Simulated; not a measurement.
# Bk⁺ in [Rn] 5f9 7s1: an all-electron calculation

Wanted: eigenvalues, radial structure and energy terms of the berkelium ion Bk+.

The numbers are computed with a radial shooting solver on a logarithmic mesh, Libxc functionals (scalar-relativistic Kohn-Sham, SOGGA, spin-polarised, spherical densities, finite nucleus; open shells are filled with parallel spins first), except any that are marked as measured or tabulated.

### 1 Starting point

```
element            : berkelium (Z = 97)
charge             : +1
electrons          : 96
configuration      : [Rn] 5f9 7s1
nuclear rms radius : 5.8153 fm
```

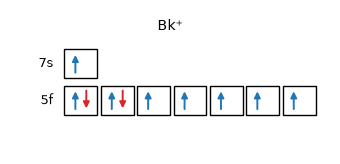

Occupation of the outer shells (arrows by Hund's rule).

In the logs a row gives level, spin channel, occupation and eigenvalue; Etot, Ekin, Encl (electron-nucleus), Eh (Hartree) and Exc are energies, all in hartree; err is the last residual, it the number of iterations.

### 2 The run

Settings of this run:

```text
Z 97
configuration [Rn] 5f9 7s1 6d0 7p0 6f0
relativity scalar-relativistic
functional sogga,pbe
spin polarised
nucleus finite rms 5.8153 fm
c 137.035999084
```

Log:

```text
1s      1   1.0000       -4851.73712122
2s      1   1.0000        -926.27949982
2p      1   3.0000        -754.96733022
3s      1   1.0000        -237.97132212
3p      1   3.0000        -190.99167355
3d      1   5.0000        -153.38913479
4s      1   1.0000         -62.60826939
4p      1   3.0000         -47.28767895
4d      1   5.0000         -32.98375733
4f      1   7.0000         -18.24296852
5s      1   1.0000         -14.39241717
5p      1   3.0000          -9.53735336
5d      1   5.0000          -4.73388594
5f      1   7.0000          -0.40879920
6s      1   1.0000          -2.27304416
6p      1   3.0000          -1.14182448
7s      1   1.0000          -0.35228948
6d      1   0.0000          -0.25634205
7p      1   0.0000          -0.19435635
6f      1   0.0000          -0.04023412
1s      2   1.0000       -4851.73687817
2s      2   1.0000        -926.27845568
2p      2   3.0000        -754.96633264
3s      2   1.0000        -237.94957021
3p      2   3.0000        -190.96880833
3d      2   5.0000        -153.37092364
4s      2   1.0000         -62.59345940
4p      2   3.0000         -47.27475976
4d      2   5.0000         -32.96940703
4f      2   7.0000         -18.22130296
5s      2   1.0000         -14.32387307
5p      2   3.0000          -9.44982888
5d      2   5.0000          -4.63012385
5f      2   2.0000          -0.30620992
6s      2   1.0000          -2.17453307
6p      2   3.0000          -1.06563615
7s      2   0.0000          -0.30389286
6d      2   0.0000          -0.20546095
7p      2   0.0000          -0.15158852
6f      2   0.0000          -0.03251594
Etot -32039.7160996104
Ekin 38526.61504178143
Encl -81874.58760298145
Eh 11819.852319179361
Exc -511.59585758973526
err 1.1465482931854435e-08
it 16
```

### 3 Orbitals and density

Sizes of the orbitals, from the radial functions (bohr):

```csv
level,occupation,energy (eV),<r>,outermost maximum (interpolated),90 % within,nodes
1s up,1,-132022,0.01260,0.00736,0.0235,0
1s down,1,-132022,0.01260,0.00736,0.0235,0
2s up,1,-25205,0.05286,0.0445,0.0828,1
2s down,1,-25205,0.05286,0.0445,0.0828,1
2p up,3,-20544,0.05000,0.0386,0.0819,0
2p down,3,-20544,0.05000,0.0386,0.0819,0
3s up,1,-6475.5,0.1365,0.126,0.201,2
3s down,1,-6474.9,0.1365,0.126,0.201,2
3p up,3,-5197.1,0.1420,0.130,0.212,1
3p down,3,-5196.5,0.1420,0.130,0.212,1
3d up,5,-4173.9,0.1295,0.107,0.200,0
3d down,5,-4173.4,0.1295,0.107,0.200,0
4s up,1,-1703.7,0.2939,0.280,0.420,3
4s down,1,-1703.3,0.2940,0.280,0.420,3
4p up,3,-1286.8,0.3189,0.302,0.460,2
4p down,3,-1286.4,0.3189,0.302,0.460,2
4d up,5,-897.53,0.3299,0.305,0.487,1
4d down,5,-897.14,0.3298,0.305,0.487,1
4f up,7,-496.42,0.3215,0.262,0.495,0
4f down,7,-495.83,0.3214,0.262,0.495,0
5s up,1,-391.64,0.6017,0.575,0.848,4
5s down,1,-389.77,0.6007,0.574,0.846,4
5p up,3,-259.52,0.6804,0.641,0.967,3
5p down,3,-257.14,0.6789,0.640,0.964,3
5d up,5,-128.82,0.7902,0.718,1.15,2
5d down,5,-125.99,0.7886,0.717,1.15,2
6s up,1,-61.853,1.326,1.21,1.89,5
6s down,1,-59.172,1.335,1.21,1.90,5
6p up,3,-31.071,1.674,1.47,2.43,4
6p down,3,-28.997,1.691,1.48,2.46,4
5f up,7,-11.124,1.225,0.898,1.99,1
7s up,1,-9.586,3.574,3.13,5.17,6
5f down,2,-8.332,1.259,0.897,2.07,1
7s down,0,-8.269,3.623,3.18,5.25,6
6d up,0,-6.975,2.973,2.26,4.66,3
6d down,0,-5.591,3.051,2.29,4.79,3
7p up,0,-5.289,4.943,4.29,7.19,5
```

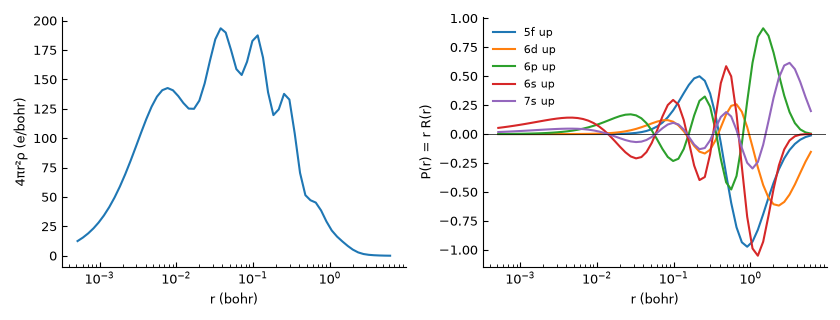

Radial density (left) and radial functions of outer levels (right).

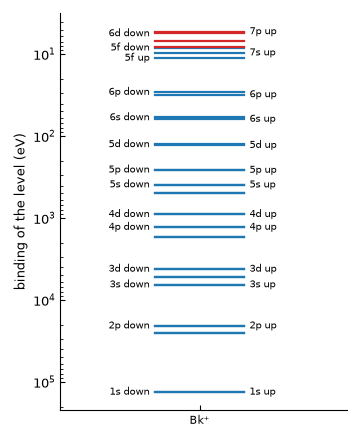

Level scheme on a logarithmic scale; filled levels blue, empty ones red.

Slater integrals of the outer shells (eV):

```csv
integral,shells,value
F0,"7s, 7s",6.864
F0,"7s, 5f",8.658
G3,"7s, 5f",0.531
F0,"7s, 6p",8.402
G1,"7s, 6p",0.877
F0,"7s, 6s",8.605
G0,"7s, 6s",0.328
F0,"7s, 6d",7.398
G2,"7s, 6d",3.103
F0,"5f, 5f",20.431
```

X-ray form factor f at sin θ/λ (1/Å): 0.05: 94.76, 0.15: 87.18, 0.25: 77.63, 0.4: 64.98, 0.6: 52.93, 1: 37.81, 1.5: 26.55.

### 4 Summary of results

| quantity | value |
| --- | --- |
| total energy | -32039.7161 hartree |
| exchange-correlation share of it | 1.60 % |
| −T/E | 1.2025 |
| highest occupied level | 5f down, -8.332 eV |
| most extended occupied level | 7s up, <r> = 3.57 bohr |
| radius at density 0.001 e/bohr³ | 4.43 bohr |
| maxima of the radial density | 4 |
| ionisation energy, NIST | 11.9 (semi-emp.) eV |

What this shows: 7 principal shells are occupied and 4 maxima appear in the radial density; where shells overlap, one shows as a shoulder or not at all. Relativity lifts −T/E to 1.202. The top level binds by 8.332 eV, 70 % of the NIST ionisation energy of 11.9 eV; the potential of a semilocal functional falls off too fast, so its top eigenvalue is too shallow. Open shells are spherical and high-spin; term and fine-structure splittings are not resolved. Spin-orbit splitting is averaged out at the scalar-relativistic level.

The run behind this took 0.38 s of wall time on one thread (processor not recorded).
